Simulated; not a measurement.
# C4H7N: one molecule under many settings, part 2 of 2

Gaussian basis; the settings change from run to run. The steps go on from the part before.

**6. B2GP-PLYP/aug-cc-pVTZ**

Set apart from the defaults: atoms shaken by 0.08 Å.

The input, in.yaml:

```yaml
crystal:
  periodic: [false, false, false]
  atoms:
    - {symbol: C, position_ang: [-0.771602, -0.130927, 1.307737]}
    - {symbol: N, position_ang: [0.076811, -1.130552, 0.953027]}
    - {symbol: C, position_ang: [0.707391, -1.095567, -0.376824]}
    - {symbol: C, position_ang: [0.630786, 0.403621, -0.692154]}
    - {symbol: C, position_ang: [-0.603399, 0.941358, 0.072968]}
    - {symbol: H, position_ang: [-1.409023, 0.085556, 2.119674]}
    - {symbol: H, position_ang: [1.692379, -1.503188, -0.116122]}
    - {symbol: H, position_ang: [0.030967, -1.785519, -0.933564]}
    - {symbol: H, position_ang: [0.349187, 0.227219, -1.702786]}
    - {symbol: H, position_ang: [1.457563, 0.997908, -0.553961]}
    - {symbol: H, position_ang: [-0.402560, 1.972099, 0.502659]}
    - {symbol: H, position_ang: [-1.552455, 0.903908, -0.593622]}
basis:
  gaussian: {orbitals: aug-cc-pVTZ}
hamiltonian: {xc: {name: B2GP-PLYP}}
```

Command:

```bash
> dft run in.yaml --threads 4 --pin off --events-out ev --progress --plain --max-ram 10444MiB
```

What it wrote, cut to the lines that bear on the results:

```text
Functional definition: B2GP-PLYP
  name "B2GP-PLYP"
  cite "Karton, Tarnopolsky, Lamère, Schatz & Martin, J. Phys. Chem. A 112, 12868 (2008) doi:10.1021/jp801805p"
  cite "Becke, Phys. Rev. A 38, 3098 (1988) doi:10.1103/PhysRevA.38.3098"
  cite "Lee, Yang & Parr, Phys. Rev. B 37, 785 (1988) doi:10.1103/PhysRevB.37.785"
[...]
2227 factors; integrals over basis functions are off by at most 9.9e-4 eV
[...]
mean field -5735.59381285 eV, -210.7791848973 hartree, gradient 1.5e-6 eV, S^2 0.000000; 0 other end points of the search recorded, 0 dependent functions left out
5 core orbitals not correlated: weight in the atoms' cores, before any rotation towards them, 1.000 or more for the frozen orbitals, at most 0.000 for the correlated occupied ones
reference -5735.59395609 eV, -210.7791901610 hartree; 14, 14 occupied and 372, 372 virtual orbitals, 2227 factors
second order -28.19569724 eV of doubles, -0.00000000 eV of singles
Total energy: -5745.74440709 eV, -211.1522123552 hartree
```

It took 22 s on 4 threads of Arm Neoverse V2, shared host; peak memory 2.3 GiB.

**7. BLYP/pcseg-2**

This run has charge -1, multiplicity 2, atoms shaken by 0.03 Å.

The input, in.yaml:

```yaml
crystal:
  periodic: [false, false, false]
  atoms:
    - {symbol: C, position_ang: [-0.737987, -0.098827, 1.239262]}
    - {symbol: N, position_ang: [-0.075764, -1.161701, 1.067250]}
    - {symbol: C, position_ang: [0.627021, -1.082223, -0.217762]}
    - {symbol: C, position_ang: [0.507979, 0.336570, -0.760335]}
    - {symbol: C, position_ang: [-0.593233, 0.916731, 0.006341]}
    - {symbol: H, position_ang: [-1.328571, 0.067968, 2.081286]}
    - {symbol: H, position_ang: [1.676878, -1.429131, -0.115968]}
    - {symbol: H, position_ang: [0.169731, -1.872330, -0.885364]}
    - {symbol: H, position_ang: [0.293403, 0.399822, -1.831759]}
    - {symbol: H, position_ang: [1.406021, 0.927661, -0.523914]}
    - {symbol: H, position_ang: [-0.460316, 1.941537, 0.447984]}
    - {symbol: H, position_ang: [-1.603105, 0.968245, -0.462249]}
basis:
  gaussian: {orbitals: pcseg-2}
total_charge: -1
magnetization: {spin_polarized: true, initial_magnetization: 1}
hamiltonian: {xc: {name: BLYP}}
```

The command is unchanged.

What it wrote, cut to the lines that bear on the results:

```text
Functional definition: BLYP
  name "BLYP"
  cite "Becke, Phys. Rev. A 38, 3098 (1988) doi:10.1103/PhysRevA.38.3098"
  cite "Lee, Yang & Parr, Phys. Rev. B 37, 785 (1988) doi:10.1103/PhysRevB.37.785"
[...]
1156 factors; their error is unknown
[...]
mean field -5749.29348138 eV, -211.2826384296 hartree, gradient 8.6e-6 eV, S^2 0.750310; 8 other end points of the search recorded, 0 dependent functions left out
reference -5749.29384127 eV, -211.2826516555 hartree; 20, 19 occupied and 228, 229 virtual orbitals, 1156 factors
Total energy: -5749.29384127 eV, -211.2826516555 hartree
```

Run time: 16 s. Hardware: 4 threads of Arm Neoverse V2, shared host; peak memory 0.83 GiB.

⟨S²⟩ 0.750.

**8. PBEsol/6-31G**

Set apart from the defaults: atoms shaken by 0.15 Å, density fitting with def2-universal-jkfit, a point charge of 1.00 e beside it, D3(BJ) dispersion.

The input, in.yaml:

```yaml
crystal:
  periodic: [false, false, false]
  atoms:
    - {symbol: C, position_ang: [-0.681076, -0.131079, 1.232550]}
    - {symbol: N, position_ang: [0.126036, -1.409052, 0.863689]}
    - {symbol: C, position_ang: [0.435025, -1.188004, -0.235848]}
    - {symbol: C, position_ang: [0.650389, 0.421258, -0.790860]}
    - {symbol: C, position_ang: [-0.468395, 0.384712, 0.118058]}
    - {symbol: H, position_ang: [-1.247605, 0.034286, 2.135205]}
    - {symbol: H, position_ang: [1.731163, -1.269004, 0.173597]}
    - {symbol: H, position_ang: [0.087688, -1.723783, -0.812450]}
    - {symbol: H, position_ang: [0.428287, 0.348783, -2.009790]}
    - {symbol: H, position_ang: [1.531374, 1.038017, -0.621950]}
    - {symbol: H, position_ang: [-0.282906, 2.069141, 0.423756]}
    - {symbol: H, position_ang: [-1.858445, 1.118465, -0.409511]}
basis:
  gaussian: {orbitals: 6-31G, fitting: {mean_field: def2-universal-jkfit}, point_charges: [{charge: 1.00, position_ang: [5.229, 0.054, 0.729]}]}
hamiltonian: {xc: {name: PBEsol}, dispersion: d3bj}
```

Launched as before.

What it wrote:

```text
Functional definition: PBEsol
  name "PBEsol"
  cite "Perdew et al., Phys. Rev. Lett. 100, 136406 (2008) doi:10.1103/PhysRevLett.100.136406"
  cite "Perdew, Burke & Ernzerhof, Phys. Rev. Lett. 77, 3865 (1996) doi:10.1103/PhysRevLett.77.3865"
  parent pbesol
  exchange = pbesol_x
  correlation = pbesol_c
503 factors; integrals over basis functions are off by at most 9.8e-2 eV
mean field evaluation 1: about -5683.4342 eV, gradient 8.1e1 eV
mean field evaluation 2: about -5548.0271 eV, gradient 1.8e2 eV
mean field evaluation 4: about -5696.0432 eV, gradient 5.1e1 eV
mean field evaluation 8: about -5703.3399 eV, gradient 2.0e0 eV
mean field evaluation 16: about -5703.3522 eV, gradient 1.3e-3 eV
mean field -5703.35221727 eV, -209.5943281138 hartree, gradient 5.6e-5 eV, S^2 0.000000; 0 other end points of the search recorded, 0 dependent functions left out
reference -5703.35224369 eV, -209.5943290846 hartree; 19, 19 occupied and 40, 40 virtual orbitals, 503 factors
Total energy: -5703.45052601 eV, -209.5979408933 hartree
```

Wall time 0.45 s (4 threads of Arm Neoverse V2, shared host).

**9. wB97M-V/def2-TZVPD**

Set apart from the defaults: density fitting with cc-pVTZ-jkfit, a grid of angular degree 23, finite nuclei.

The input, in.yaml:

```yaml
crystal:
  periodic: [false, false, false]
  atoms:
    - {symbol: C, position_ang: [-0.707050, -0.075761, 1.200158]}
    - {symbol: N, position_ang: [-0.042159, -1.141312, 1.052257]}
    - {symbol: C, position_ang: [0.639955, -1.090293, -0.238460]}
    - {symbol: C, position_ang: [0.515758, 0.353143, -0.754732]}
    - {symbol: C, position_ang: [-0.635806, 0.922780, 0.079640]}
    - {symbol: H, position_ang: [-1.316492, 0.075536, 2.090059]}
    - {symbol: H, position_ang: [1.675232, -1.417956, -0.120379]}
    - {symbol: H, position_ang: [0.155644, -1.814883, -0.902976]}
    - {symbol: H, position_ang: [0.333750, 0.405648, -1.828357]}
    - {symbol: H, position_ang: [1.435056, 0.906133, -0.549859]}
    - {symbol: H, position_ang: [-0.464692, 1.941733, 0.435095]}
    - {symbol: H, position_ang: [-1.589177, 0.935235, -0.462456]}
basis:
  gaussian: {orbitals: def2-TZVPD, fitting: {mean_field: cc-pVTZ-jkfit}, final_grid: {core_spheres: 8, valence_spheres: 7, degree: 23}, nuclear_model: gaussian}
hamiltonian: {xc: {name: wB97M-V}}
output: {forces: true}
```

Launched as before.

What it wrote, cut to the lines that bear on the results:

```text
Functional definition: wB97M-V
  name "wB97M-V"
  cite "Mardirossian & Head-Gordon, J. Chem. Phys. 144, 214110 (2016) doi:10.1063/1.4952647"
  cite "Becke, J. Chem. Phys. 107, 8554 (1997) doi:10.1063/1.475007"
  cite "Vydrov & Van Voorhis, J. Chem. Phys. 133, 244103 (2010) doi:10.1063/1.3521275"
  # Of w^i u^j: cxij and so on, Table III.
[...]
  gx(w, u) = 1 - cx + cx01*u + cx10*w
  gss(w, u) = css00 + css04*u^4 + css10*w + css20*w^2 + css43*w^4*u^3
  gos(w, u) = cos00 + cos10*w + (cos20 + cos21*u)*w^2 + (cos60 + cos61*u)*w^6
[...]
      + integral(e_c_pw_mod_opposite_spin*gos(b97_w_opposite, b97_u_opposite)) + vv10(b, c)
605 factors; integrals over basis functions are off by at most 4.7e-1 eV
605 factors; integrals over basis functions are off by at most 4.5e-5 eV
[...]
Atom 2 at     0.639955    -1.090293    -0.238460 Å, force     0.166420    -0.171080    -0.247614 eV/Å
Atom 3 at     0.515758     0.353143    -0.754732 Å, force     0.115412     0.080235    -0.123931 eV/Å
Atom 4 at    -0.635806     0.922780     0.079640 Å, force    -0.127823     0.187543    -0.083793 eV/Å
Atom 5 at    -1.316492     0.075536     2.090059 Å, force     0.046640    -0.015778    -0.057795 eV/Å
Atom 6 at     1.675232    -1.417956    -0.120379 Å, force    -0.070093     0.029598    -0.003989 eV/Å
Atom 7 at     0.155644    -1.814883    -0.902976 Å, force     0.024842     0.057568     0.039850 eV/Å
Atom 8 at     0.333750     0.405648    -1.828357 Å, force     0.007954    -0.010883     0.057738 eV/Å
Atom 9 at     1.435056     0.906133    -0.549859 Å, force    -0.044665    -0.027249    -0.005951 eV/Å
Atom 10 at    -0.464692     1.941733     0.435095 Å, force     0.001987    -0.070709    -0.011482 eV/Å
Atom 11 at    -1.589177     0.935235    -0.462456 Å, force     0.064931    -0.013218     0.029384 eV/Å
Dipole moment:    -0.063815     0.380801    -0.270673 e Å
```

It took 4.3 s on 4 threads of Arm Neoverse V2, shared host; peak memory 0.7 GiB.

Largest force 0.344 eV/Å, dipole 2.26 D.

**10. r2SCAN/aug-cc-pVDZ**

This run has charge +1, multiplicity 2, rVV10 dispersion.

Edit in.yaml of step 9 so:

```diff
@@ -16,4 +16,5 @@
 basis:
-  gaussian: {orbitals: def2-TZVPD, fitting: {mean_field: cc-pVTZ-jkfit}, final_grid: {core_spheres: 8, valence_spheres: 7, degree: 23}, nuclear_model: gaussian}
-hamiltonian: {xc: {name: wB97M-V}}
-output: {forces: true}
+  gaussian: {orbitals: aug-cc-pVDZ}
+total_charge: 1
+magnetization: {spin_polarized: true, initial_magnetization: 1}
+hamiltonian: {xc: {name: r2SCAN}, dispersion: rvv10}
```

Launched as before.

What it wrote, cut to the lines that bear on the results:

```text
Functional definition: r2SCAN+rVV10
  name "r2SCAN+rVV10"
  cite "Furness, Kaplan, Ning, Perdew & Sun, J. Phys. Chem. Lett. 11, 8208 (2020) doi:10.1021/acs.jpclett.0c02405"
  cite "Furness, Kaplan, Ning, Perdew & Sun, J. Phys. Chem. Lett. 11, 9248 (2020) doi:10.1021/acs.jpclett.0c03077"
  cite "Vydrov & Van Voorhis, J. Chem. Phys. 133, 244103 (2010) doi:10.1063/1.3521275"
  cite "Sabatini, Gorni & de Gironcoli, Phys. Rev. B 87, 041108(R) (2013) doi:10.1103/PhysRevB.87.041108"
  cite "Ning et al., Phys. Rev. B 106, 075422 (2022) doi:10.1103/PhysRevB.106.075422"
  parent "r2scan"
[...]
1604 factors; their error is unknown
[...]
mean field -5737.90227785 eV, -210.8640194211 hartree, gradient 1.1e-5 eV, S^2 0.763177; 3 other end points of the search recorded, 0 dependent functions left out
reference -5737.90230451 eV, -210.8640204007 hartree; 19, 18 occupied and 159, 160 virtual orbitals, 1604 factors
Total energy: -5737.90230451 eV, -210.8640204007 hartree
```

Wall time 14 s (4 threads of Arm Neoverse V2, shared host); peak memory 0.37 GiB.

⟨S²⟩ 0.763.

**11. The runs in one table**

```csv
level,charge,multiplicity,geometry,functions,energy (eV),time
revPBE/def2-SVP,0,3,shaken,105,-5736.419,15 s
rPW86-PBE/def2-mTZVP,0,1,relaxed,116,-5766.203,2.5 s
RPBE/def2-SVP,0,1,shaken,105,-5732.786,0.75 s
B97/def2-mTZVPP,1,2,relaxed,135,-5741.995,7 s
B2GP-PLYP/aug-cc-pVTZ,0,1,shaken,391,-5745.744,22 s
BLYP/pcseg-2,-1,2,shaken,248,-5749.294,16 s
PBEsol/6-31G,0,1,"shaken, point charge",59,-5703.451,0.45 s
wB97M-V/def2-TZVPD,0,1,relaxed,248,-5751.124,4.3 s
r2SCAN/aug-cc-pVDZ,1,2,relaxed,178,-5737.902,14 s
```

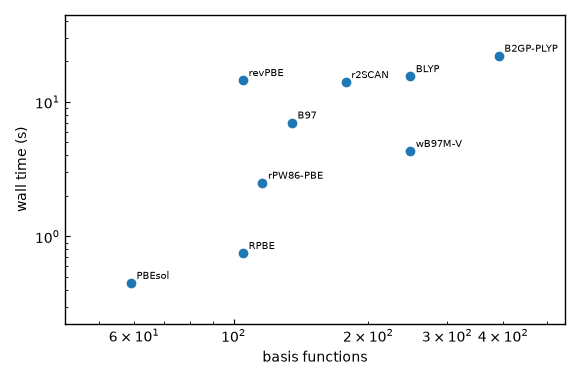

Wall time against the number of basis functions (shared host).

**12. Summary of results**

What follows sums up all 2 parts.

| quantity | value |
| --- | --- |
| runs | 9 |
| quickest | PBEsol/6-31G, 0.45 s |
| slowest | B2GP-PLYP/aug-cc-pVTZ, 22 s |
| spread of total energies, same state and geometry | 15.1 eV |

In words: Run time spans a factor of 49, from PBEsol/6-31G to B2GP-PLYP/aug-cc-pVTZ. The jobs differ in tasks and options as well as level. Total energies at one charge and spin differ by 15 eV between levels, so only differences within one level mean anything. At the PBE0-D4/def2-TZVP geometry and in the same state, runs without warnings or point charges leave forces up to 0.34 eV/Å (wB97M-V/def2-TZVPD).
